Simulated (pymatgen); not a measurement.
# Replacing Ge by Si in HoFe₂Ge₂: what the powder lines tell

HoFe₂Ge₂ (space group I4/mmm, No. 139), a = 3.897 Å and c = 10.853 Å (computed by DFT). Kinematic patterns for neutrons of 1.5402 Å, with 50 % of the Ge atoms replaced at random by Si. Each pattern is scaled to its strongest line.

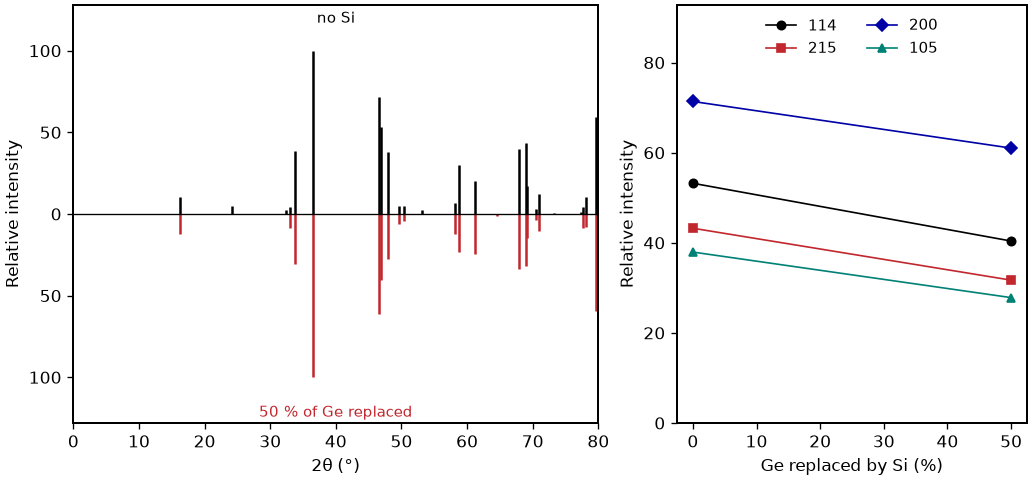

(114) at 46.95° changes most, from 53 % of the strongest line to 40 %. For neutrons Ge has a scattering length of 8.2 fm and Si one of 4.1 fm, so the site's average goes to 6.2 fm. The cell was kept fixed, so the lines stay where they are; in a real solid solution the lattice constants would change too and shift them.

Run times and hardware (pymatgen, neutron powder pattern, HoFe2Ge2): 2 runs, 1.5 s each, on 1 thread of Arm Neoverse V1, shared host.
